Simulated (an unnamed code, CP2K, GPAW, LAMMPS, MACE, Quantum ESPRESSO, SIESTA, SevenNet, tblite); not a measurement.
# CP2K runs on glassy 83P2O5-8BaO-8K2O (mol %) (75 atoms)

How do the settings of CP2K change the result for glassy 83P2O5-8BaO-8K2O (mol %) (75 atoms)? A plane-wave run serves as the yardstick.

Method: the method is named at each step, in CP2K 2026.2.

## Step 1: Set-up

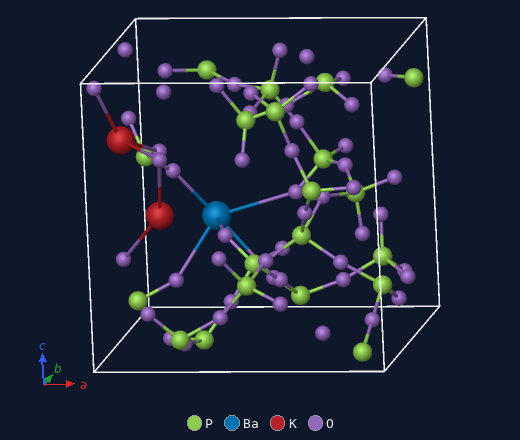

Start, viewed slightly off an axis; phosphorus green, barium blue, potassium red, oxygen purple. Bonds to atoms that aren't drawn are left out.

The cell holds 75 atoms: 20 P, 1 Ba, 2 K and 52 O. Cell: a = 10.140 Å, b = 10.140 Å, c = 10.140 Å, α = 90.0°, β = 90.0°, γ = 90.0°. 75 atoms (20 P, 1 Ba, 2 K, 52 O) placed at random at 2.53 g/cm³, melted at 4000 K for 10 ps at fixed volume with the Morse and Coulomb pair potential with partial charges (Pedone, Malavasi, Menziani, Cormack and Segre, J. Phys. Chem. B 110, 11780 (2006)). Quenched from 4000 K to 300 K at 20 K/ps and fixed volume, held 10 ps at zero pressure.

The yardstick, on the same geometry:

| Item | Value |
| --- | --- |
| method | Kohn-Sham DFT, PBE, SSSP efficiency 1.3.0 pseudopotentials, plane waves (Quantum ESPRESSO 7.5); sssp-pbe-1.3.0-efficiency, cutoffs 60/480 Ry, Γ point |
| r.m.s. force component | 1.532 eV/Å |
| longest force | 8.042 eV/Å |
| pressure | 3.055 GPa |
| time | 4.2 min on 4 MPI ranks of Arm Neoverse V1, shared host |
| CPU time | 17 min |

## Step 2: PBE, DZVP-UZH, 600/50 Ry, diagonalisation

Method: Kohn-Sham DFT, PBE, GTH-PBE pseudopotentials, Gaussian and plane waves, DZVP-MOLOPT (UZH set), diagonalisation.

input.inp

```
&GLOBAL
  PROJECT cell
  RUN_TYPE ENERGY_FORCE
  PRINT_LEVEL LOW
&END GLOBAL
&FORCE_EVAL
  METHOD QS
  STRESS_TENSOR ANALYTICAL
  &DFT
    BASIS_SET_FILE_NAME BASIS_MOLOPT_UZH
    POTENTIAL_FILE_NAME POTENTIAL_UZH
    &MGRID
      CUTOFF 600
      REL_CUTOFF 50
      NGRIDS 5
    &END MGRID
    &QS
      EPS_DEFAULT 1.0E-12
    &END QS
    &SCF
      SCF_GUESS ATOMIC
      EPS_SCF 1.0E-06
      MAX_SCF 200
      ADDED_MOS 14
      &DIAGONALIZATION
        ALGORITHM STANDARD
      &END DIAGONALIZATION
      &SMEAR ON
        METHOD FERMI_DIRAC
        ELECTRONIC_TEMPERATURE [K] 580
      &END SMEAR
      &MIXING
        METHOD BROYDEN_MIXING
        ALPHA 0.3
        NBROYDEN 8
      &END MIXING
      &PRINT
        &RESTART OFF
        &END RESTART
      &END PRINT
    &END SCF
    &XC
      &XC_FUNCTIONAL PBE
      &END XC_FUNCTIONAL
    &END XC
    &PRINT
      &MULLIKEN ON
      &END MULLIKEN
      &HIRSHFELD ON
        SHAPE_FUNCTION DENSITY
      &END HIRSHFELD
      &MO ON
        EIGENVALUES T
        OCCUPATION_NUMBERS T
        MO_INDEX_RANGE 209 232
        &EACH
          QS_SCF 0
        &END EACH
        ADD_LAST NUMERIC
      &END MO
    &END PRINT
  &END DFT
  &SUBSYS
    &CELL
      A 10.13964 0.00000 0.00000
      B 0.00000 10.13964 0.00000
      C 0.00000 0.00000 10.13964
    &END CELL
    &TOPOLOGY
      COORD_FILE_NAME structure.xyz
      COORD_FILE_FORMAT XYZ
    &END TOPOLOGY
    &KIND P
      BASIS_SET DZVP-MOLOPT-PBE-GTH-q5
      POTENTIAL GTH-PBE-q5
    &END KIND
    &KIND Ba
      BASIS_SET DZVP-MOLOPT-PBE-GTH-q10
      POTENTIAL GTH-PBE-q10
    &END KIND
    &KIND K
      BASIS_SET DZVP-MOLOPT-PBE-GTH-q9
      POTENTIAL GTH-PBE-q9
    &END KIND
    &KIND O
      BASIS_SET DZVP-MOLOPT-PBE-GTH-q6
      POTENTIAL GTH-PBE-q6
    &END KIND
  &END SUBSYS
  &PRINT
    &FORCES ON
    &END FORCES
    &STRESS_TENSOR ON
    &END STRESS_TENSOR
  &END PRINT
&END FORCE_EVAL
```

structure.xyz

```xyz
75

P 0.89918 6.23263 6.16064
P 6.53530 1.09944 8.88496
P 2.82105 1.21706 0.84909
P 8.22365 5.99395 4.93456
P 4.69161 5.37888 2.58145
P 3.06937 4.16638 0.18738
P 5.03433 7.84646 8.14081
P 4.74637 4.81734 7.75155
P 10.05528 7.93143 8.52561
P 6.65992 8.43456 5.57335
P 6.77369 3.46157 4.00719
P 7.64407 1.23268 6.06442
P 7.57269 4.81156 9.07173
P 2.49952 9.66946 8.43152
P 8.50584 8.79644 2.07193
P 9.45603 3.80328 2.18509
P 0.35996 6.49150 1.04824
P 9.15964 1.24870 0.40123
P 5.25193 1.09011 2.76832
P 5.79349 7.71738 0.94623
Ba 2.85573 8.43547 3.59592
K 2.08187 2.37308 4.96254
K 0.76311 2.75778 7.52594
O 8.37149 6.12505 3.46613
O 9.56807 7.71079 1.59588
O 6.20820 4.74697 8.29473
O 3.85357 4.49511 9.04821
O 3.99877 4.56740 1.44003
O 7.14743 4.53161 0.32954
O 5.84064 8.25417 6.91797
O 0.21080 7.00244 9.74632
O 7.78440 1.29260 9.81324
O 7.91886 6.27684 8.88892
O 1.62954 7.30389 5.43099
O 6.98530 1.43892 7.43590
O 0.23838 1.14132 9.71276
O 4.24212 1.30477 1.60815
O 5.69290 2.45024 3.34344
O 5.50978 2.12273 9.30890
O 4.47483 0.38419 3.88206
O 5.72880 8.06284 4.50271
O 7.17126 9.90856 5.70527
O 1.75183 4.92584 0.07939
O 9.29643 2.53552 1.24363
O 3.65199 8.60470 8.16089
O 2.69319 2.67950 0.39169
O 4.68979 8.70762 1.35253
O 5.51424 7.49684 9.60437
O 4.58281 6.40115 7.65401
O 1.20814 8.83974 8.59395
O 0.22257 6.99737 7.34201
O 5.97620 9.82693 8.85687
O 8.99062 10.09432 1.26340
O 9.10235 1.31562 6.16500
O 1.82169 0.81198 1.85616
O 5.35606 6.50651 1.77099
[... 15 atom lines left out ...]
O 8.49073 8.90331 3.52018
O 0.48001 3.68201 3.13538
O 1.65438 6.85916 1.68460
O 6.52608 0.46815 2.27108
```

On the command line:

```console
$ OMP_NUM_THREADS=1 mpirun -np 4 cp2k.psmp -i input.inp > output.txt
```

Numbers of over 12 decimals in the logs are rounded to 6 here.

Log:

```text
CP2K| version string:                                       CP2K version 2026.2
 CP2K| Input file name                                                 input.inp
 GLOBAL| Basis set file name                                    BASIS_MOLOPT_UZH
 GLOBAL| Potential file name                                       POTENTIAL_UZH
 GLOBAL| Run type                                                   ENERGY_FORCE
 GLOBAL| Total number of message passing processes                             4
 GLOBAL| Number of threads for this process                                    1
 TOTAL NUMBERS AND MAXIMUM NUMBERS
  Total number of            - Atomic kinds:                                   4
                             - Atoms:                                         75
                             - Shell sets:                                    75
                             - Shells:                                       378
                             - Primitive Cartesian functions:                358
                             - Cartesian basis functions:                   1053
                             - Spherical basis functions:                    978
  Maximum angular momentum of- Orbital basis functions:                        2
                             - Local part of the GTH pseudopotential:          2
                             - Non-local part of the GTH pseudopotential:      3
 SCF PARAMETERS         Density guess:                                    ATOMIC
                        max_scf:                                             200
                        eps_scf:                                        1.00E-06
                        added MOs                                        14    0
                        Mixing method:                            BROYDEN_MIXING
                                                charge density mixing in g-space
                        Smear method:                                FERMI_DIRAC
                        Electronic temperature [K]:                        580.0
                        Electronic temperature [a.u.]:                  1.84E-03
                        Accuracy threshold:                             1.00E-10
 Extrapolation method: initial_guess
 Number of electrons:                                                        440
 Number of occupied orbitals:                                                220
 Number of molecular orbitals:                                               234
 Number of orbital functions:                                                978
 Number of independent orbital functions:                                    978
 SCF WAVEFUNCTION OPTIMIZATION
  Step     Update method      Convergence         Total energy    Change
     1 NoMix/Diag. 0.30E+00    1.31391778     -1054.8358878552 -1.05E+03
     2 Broy./Diag. 0.30E+00    0.28201103      -980.1685882632  7.47E+01
     3 Broy./Diag. 0.30E+00    0.18846370     -1037.0878848743 -5.69E+01
     4 Broy./Diag. 0.30E+00    0.84133154     -1050.2758340175 -1.32E+01
[...]
20 Broy./Diag. 0.30E+00    0.00000313     -1048.4729244618  2.55E-05
    21 Broy./Diag. 0.30E+00    0.00000090     -1048.4729128233  1.16E-05
  *** SCF run converged in    21 steps ***
  Electronic density on regular grids:       -440.0000000000        0.0000000000
  Core density on regular grids:              439.9999999997       -0.0000000003
  Total charge density on r-space grids:       -0.0000000002
  Total charge density g-space grids:          -0.0000000002
  Overlap energy of the core charge distribution:               4.93519e-06
  Self energy of the core charge distribution:              -2661.096557
  Core Hamiltonian energy:                                    742.000380
  Hartree energy:                                            1104.233306
  Exchange-correlation energy:                               -233.607319
  Electronic entropic energy:                                  -0.002729
  Fermi energy:                                                 0.163139
  Total energy:                                             -1048.472913
  Total energy (extrapolated to T->0):                      -1048.471548
 MO| EIGENVALUES AND OCCUPATION NUMBERS
 MO|
 MO|  Index      Eigenvalue [a.u.]        Eigenvalue [eV]             Occupation
 MO|    209               0.071655               1.949826               2.000000
 MO|    210               0.074947               2.039420               2.000000
 MO|    211               0.080548               2.191833               2.000000
[...]
MO|    231               0.280022               7.619780               0.000000
 MO|    232               0.285236               7.761656               0.000000
 MO| Sum:                                                             440.000000
 MO| E(Fermi):            0.163139 a.u.          4.439225 eV
 !-----------------------------------------------------------------------------!
                     Mulliken Population Analysis
 #  Atom  Element  Kind  Atomic population                           Net charge
       1     P        1          3.866995                              1.133005
       2     P        1          3.917088                              1.082912
       3     P        1          3.900796                              1.099204
[...]
74     O        4          6.581485                             -0.581485
      75     O        4          6.629605                             -0.629605
 # Total charge                            440.000000                 -0.000000
 !-----------------------------------------------------------------------------!
 !-----------------------------------------------------------------------------!
                           Hirshfeld Charges
  #Atom  Element  Kind  Ref Charge     Population                    Net charge
      1       P      1       5.000          4.494                         0.506
      2       P      1       5.000          4.536                         0.464
      3       P      1       5.000          4.420                         0.580
[...]
74       O      4       6.000          6.318                        -0.318
     75       O      4       6.000          6.370                        -0.370
  Total Charge                                                           -0.000
 !-----------------------------------------------------------------------------!
 ENERGY| Total FORCE_EVAL ( QS ) energy [hartree]          -1048.472920
 FORCES| Atomic forces [hartree/bohr]
 FORCES|   Atom     x               y               z               |f|
 FORCES|      1  2.87130614E-02 -1.10141776E-02  1.01306286E-03   3.07697628E-02
 FORCES|      2 -1.07018541E-01  5.47274055E-03  4.62747679E-02   1.16723062E-01
 FORCES|      3  2.63685277E-02 -2.97904067E-02  8.94163225E-02   9.78674936E-02
[...]
FORCES|     74 -2.92690508E-03 -1.11099688E-02  2.37075194E-03   1.17310973E-02
 FORCES|     75 -1.41833629E-02  1.45485754E-02  1.25213853E-03   2.03567355E-02
 FORCES| Sum    -1.33443036E-03 -5.22452498E-03 -7.37977830E-04
 FORCES| Total atomic force                                       5.44251568E-03
 STRESS| Analytical stress tensor [bar]
 STRESS|                        x                   y                   z
 STRESS|      x        9.26261755948E+03  -9.67338570497E+03  -7.55263083453E+03
 STRESS|      y       -9.67338570497E+03   2.93281153788E+04   1.89867237209E+03
 STRESS|      z       -7.55263083453E+03   1.89867237209E+03   6.72956119441E+04
 STRESS| 1/3 Trace                                             3.52954482941E+04
```

Hardware: 4 MPI ranks of Arm Neoverse V1, shared host.

Banners, paths, timers and routine set-up lines are dropped from the logs unmarked, and long logs keep their key lines alone; longer cuts are marked.

Numbers from this run, and their distance from the reference:

* r.m.s. force component: 1.59 eV/Å
* r.m.s. difference of force components: 142.3 meV/Å
* longest difference of force vectors: 464.4 meV/Å
* force difference over r.m.s. force: 9.29 %
* slope of forces against the reference's: 1.034
* correlation of force components: 0.9965
* pressure: 3.53 GPa
* pressure difference: 0.4742 GPa

Length of the force difference by element (eV/Å):

| element | atoms | mean | most |
| --- | --- | --- | --- |
| Ba | 1 | 0.18 | 0.18 |
| K | 2 | 0.062 | 0.063 |
| O | 52 | 0.19 | 0.46 |
| P | 20 | 0.32 | 0.46 |

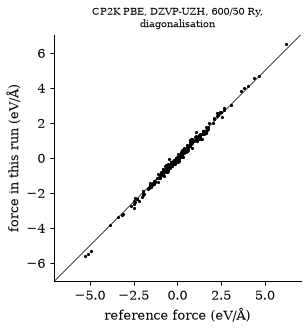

Force components against those of the reference; the line marks equality.

The surroundings of P11, picked at random, nearest first, numbered as they follow in the input and with coordinates relative to it.

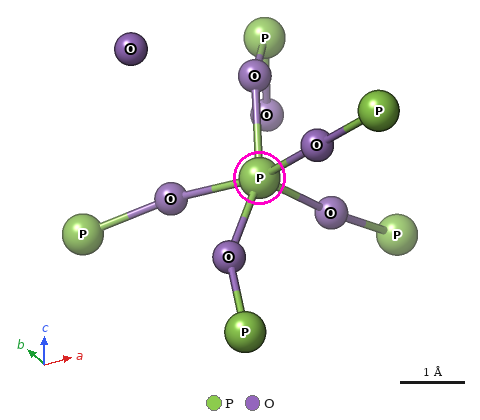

The atoms of the table, within 3.3 Å (arrows a, b, c point along x, y, z); some may hide others; the central atom is ringed.

| atom | x | y | z | distance (Å) | bonds | Hirshfeld charge (e) | Fx | Fy | Fz (eV/Å) |
| --- | --- | --- | --- | --- | --- | --- | --- | --- | --- |
| P11 | 0.00 | 0.00 | 0.00 | 0.00 | 5 | 0.61 | 1.10 | 1.65 | -2.27 |
| O58 | 0.38 | -1.15 | 1.04 | 1.60 | 2 | -0.15 | -0.37 | -0.79 | 1.23 |
| O38 | -1.08 | -1.01 | -0.66 | 1.62 | 2 | -0.19 | -0.36 | 3.04 | 0.56 |
| O62 | 1.32 | 0.03 | -0.95 | 1.63 | 2 | -0.18 | -0.46 | -0.16 | -0.45 |
| O60 | -0.92 | 1.18 | -0.72 | 1.66 | 2 | -0.17 | 0.21 | 1.07 | -0.28 |
| O69 | 0.56 | 1.23 | 1.09 | 1.74 | 2 | -0.21 | -0.52 | -0.59 | 2.26 |
| P4 | 1.45 | 2.53 | 0.93 | 3.06 | 4 | 0.54 | 0.48 | -1.41 | -5.30 |
| P19 | -1.52 | -2.37 | -1.24 | 3.08 | 4 | 0.44 | 2.57 | -5.60 | 1.53 |
| O24 | 1.60 | 2.66 | -0.54 | 3.15 | 1 | -0.36 | -0.19 | 0.80 | 0.20 |
| P12 | 0.87 | -2.23 | 2.06 | 3.16 | 4 | 0.57 | 2.59 | 0.54 | 0.99 |
| P5 | -2.08 | 1.92 | -1.43 | 3.17 | 4 | 0.56 | 0.42 | -0.99 | 1.02 |
| P16 | 2.68 | 0.34 | -1.82 | 3.26 | 4 | 0.58 | 0.59 | -1.49 | 3.85 |
| O64 | -2.05 | 0.54 | 2.53 | 3.30 | 1 | -0.29 | -1.89 | 0.03 | -0.41 |

Forces lie 9.3 % from the reference's.

## Step 3: PBE, SZV-MOLOPT-SR, 600/50 Ry, diagonalisation

Method: Kohn-Sham DFT, PBE, GTH-PBE pseudopotentials, Gaussian and plane waves, SZV-MOLOPT-SR-GTH, diagonalisation.

input.inp, as its differences from that of step 2:

```diff
@@ -9,4 +9,4 @@
   &DFT
-    BASIS_SET_FILE_NAME BASIS_MOLOPT_UZH
-    POTENTIAL_FILE_NAME POTENTIAL_UZH
+    BASIS_SET_FILE_NAME BASIS_MOLOPT
+    POTENTIAL_FILE_NAME GTH_POTENTIALS
     &MGRID
@@ -73,3 +73,3 @@
     &KIND P
-      BASIS_SET DZVP-MOLOPT-PBE-GTH-q5
+      BASIS_SET SZV-MOLOPT-SR-GTH-q5
       POTENTIAL GTH-PBE-q5
@@ -77,3 +77,3 @@
     &KIND Ba
-      BASIS_SET DZVP-MOLOPT-PBE-GTH-q10
+      BASIS_SET SZV-MOLOPT-SR-GTH-q10
       POTENTIAL GTH-PBE-q10
@@ -81,3 +81,3 @@
     &KIND K
-      BASIS_SET DZVP-MOLOPT-PBE-GTH-q9
+      BASIS_SET SZV-MOLOPT-SR-GTH-q9
       POTENTIAL GTH-PBE-q9
@@ -85,3 +85,3 @@
     &KIND O
-      BASIS_SET DZVP-MOLOPT-PBE-GTH-q6
+      BASIS_SET SZV-MOLOPT-SR-GTH-q6
       POTENTIAL GTH-PBE-q6
```

structure.xyz is that of step 2.

On the command line:

```console
$ OMP_NUM_THREADS=1 cp2k.psmp -i input.inp > output.txt
```

Log:

```text
CP2K| version string:                                       CP2K version 2026.2
 CP2K| Input file name                                                 input.inp
 GLOBAL| Basis set file name                                        BASIS_MOLOPT
 GLOBAL| Potential file name                                      GTH_POTENTIALS
 GLOBAL| Run type                                                   ENERGY_FORCE
 GLOBAL| Total number of message passing processes                             1
 GLOBAL| Number of threads for this process                                    1
 TOTAL NUMBERS AND MAXIMUM NUMBERS
  Total number of            - Atomic kinds:                                   4
                             - Atoms:                                         75
[... lines left out ...]
                        Smear method:                                FERMI_DIRAC
[... lines left out ...]
 Number of electrons:                                                        440
[... lines left out ...]
  Step     Update method    Convergence         Total energy    Change
[... lines left out ...]
  *** SCF run converged in    29 steps ***
[... lines left out ...]
  Fermi energy:                                                 0.209064
  Total energy:                                             -1039.454819
  Total energy (extrapolated to T->0):                      -1039.452455
[... lines left out ...]
 MO| E(Fermi):            0.209064 a.u.          5.688913 eV
[... lines left out ...]
 !-----------------------------------------------------------------------------!
 !-----------------------------------------------------------------------------!
                           Hirshfeld Charges
  #Atom  Element  Kind  Ref Charge     Population                    Net charge
      1       P      1       5.000          4.257                         0.743
      2       P      1       5.000          4.286                         0.714
      3       P      1       5.000          4.184                         0.816
[...]
74       O      4       6.000          6.391                        -0.391
     75       O      4       6.000          6.455                        -0.455
  Total Charge                                                           -0.000
 !-----------------------------------------------------------------------------!
 ENERGY| Total FORCE_EVAL ( QS ) energy [hartree]          -1039.454815
 FORCES| Atomic forces [hartree/bohr]
 FORCES|   Atom     x               y               z               |f|
 FORCES|      1  1.74082710E-02 -1.77373947E-02 -2.47093690E-02   3.50459126E-02
 FORCES|      2 -7.04020770E-02 -5.94659291E-03  4.74250369E-02   8.50937632E-02
 FORCES|      3  6.99351947E-02 -2.42562757E-02  4.23846674E-02   8.52980563E-02
[...]
FORCES|     74  1.49467032E-01  3.77440352E-02  7.88470723E-02   1.73152726E-01
 FORCES|     75  1.36642675E-01 -5.72506882E-02 -5.66396481E-02   1.58609305E-01
 FORCES| Sum    -1.79273546E-03 -6.20464735E-03 -3.14393941E-03
 FORCES| Total atomic force                                       7.18302890E-03
 STRESS| Analytical stress tensor [bar]
 STRESS|                        x                   y                   z
 STRESS|      x        4.67548817878E+05  -5.35593589271E+03  -1.56148466199E+04
 STRESS|      y       -5.35593589271E+03   4.73637050318E+05  -6.11599231513E+03
 STRESS|      z       -1.56148466199E+04  -6.11599231513E+03   5.24803525188E+05
 STRESS| 1/3 Trace                                             4.88663131128E+05
```

Compared with the plane-wave run:

- r.m.s. force component: 3.446 eV/Å
- r.m.s. difference of force components: 3092 meV/Å
- longest difference of force vectors: 10580 meV/Å
- force difference over r.m.s. force: 201.8 %
- slope of forces against the reference's: 0.9929
- correlation of force components: 0.4415
- pressure: 48.87 GPa
- pressure difference: 45.81 GPa

This is a coarse setting, run to see what it loses.

Against the first run (9.3 %), the force difference from the reference is 202 %, with 303 basis functions against 978; this set comes with other potentials too, so the change isn't the basis's alone.

(Continued in part 2 of 2.)

[Also dropped from logs without a mark: logging warnings of Python, and SIESTA's first energy breakdown and zero terms.]

[Logs are printed without paths, hosts, clocks, repeated set-up lines and the standing remarks that a program may print on its own settings, such as how far it seeks lower states.]

[Hosts, paths, dates, database ids (printed as entryN), source tags and the programs' standing remarks are cut or masked in the printed files.]
